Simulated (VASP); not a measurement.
# BaTiO3: pressure against volume, fitted and tested on a withheld row

System: BaTiO3, 1 Ba, 1 Ti and 3 O in the cell, space group Pm-3m. From the study “BaTiO3: structure and properties in VASP”.

Method: PBEsol; plane waves and PAW (Ba_sv, Ti_sv, O) (VASP 6.6.1). Settings shared by all rows: PAW datasets (Ba_sv, Ti_sv, O), PAW release PBE 64, 5×5×5 k-mesh, ENCUT 520 eV, ISMEAR 0, SIGMA 0.05 eV. Spin-orbit coupling is left out, and with elements this heavy it would split and shift bands near the edges, and it can change the kind of a small gap. No search among competing phases was made, and a listed structure need not be the one stable at ambient conditions. All values are for a static lattice at zero temperature.

Each row is one run; the cell is scaled evenly and the fractional positions agree within 0.0002.

Computed values, one withheld:

```csv
volume (Å³/atom),pressure (GPa)
11.891,12.65
12.144,8.05
12.397,3.80
12.65,?
12.903,-3.37
13.156,-6.41
13.409,-9.13
```

**Question.** Fit the rows given and predict the pressure at volume = 12.65 Å³/atom.

**Law.** The bulk modulus is B = −dP/d ln V, and it changes with volume, so the pressure is fitted as a parabola in u = ln(V/12.65). In symbols, P = c0 + c1 u + c2 u², with pressure in GPa.

**Fit.** Least squares on 6 rows gives c0 = 0.033697, c1 = -179.862 and c2 = 389.994.

```csv
volume (Å³/atom),u,computed,fit,computed − fit
11.891,-0.061875,12.65,12.656,-0.006
12.144,-0.040822,8.05,8.026,0.024
12.397,-0.020203,3.80,3.827,-0.027
12.903,0.019803,-3.37,-3.375,0.005
13.156,0.039221,-6.41,-6.421,0.011
13.409,0.058269,-9.13,-9.123,-0.007
```

At V = 12.65, where u = 0, the slope gives B = −dP/d ln V = 180 GPa. The fit crosses zero pressure at u = 1.9e-4, V = 12.65 Å³/atom.

**Prediction.** At volume = 12.65 Å³/atom, u = 0, so the law predicts 0.034 GPa. The computed value is -0.05 GPa, 0.084 below the prediction. The row lies between fitted rows, so this is an interpolation. The miss is 5.3 times the rms residual of the fit, 0.016.

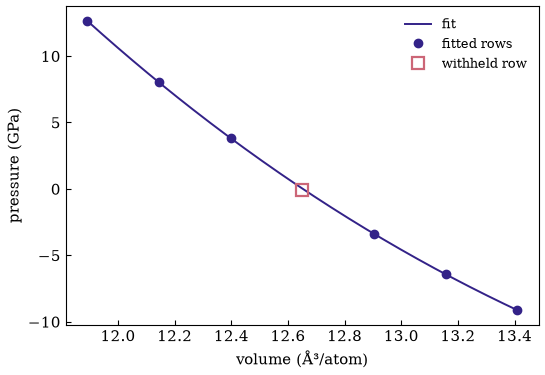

The rows, the fitted law and the withheld row.

Wall times in the study that this comes from, which may hold more runs than are used here (VASP, SCF, PBEsol, BaTiO3, 5 atoms, k-mesh 5×5×5, cutoff 520 eV): 7 runs, 9.2 to 10 s each, on 4 MPI ranks of AMD EPYC 7R43 (Zen 3), shared host.

[Lines on the potential files, build, host, timing and source positions are cut from VASP's logs without a mark.]

[Logs are printed without paths, hosts, clocks, repeated set-up lines and the standing remarks that a program may print on its own settings, such as how far it seeks lower states.]

[Hosts, paths, dates, database ids (printed as entryN), source tags and the programs' standing remarks are cut or masked in the printed files.]

[A measured line is paired with the nearest computed mode of its activity, which favours agreement.]

[In band tables of VASP the shares of atoms and orbitals are scaled to a sum of 1 inside the atoms' spheres.]
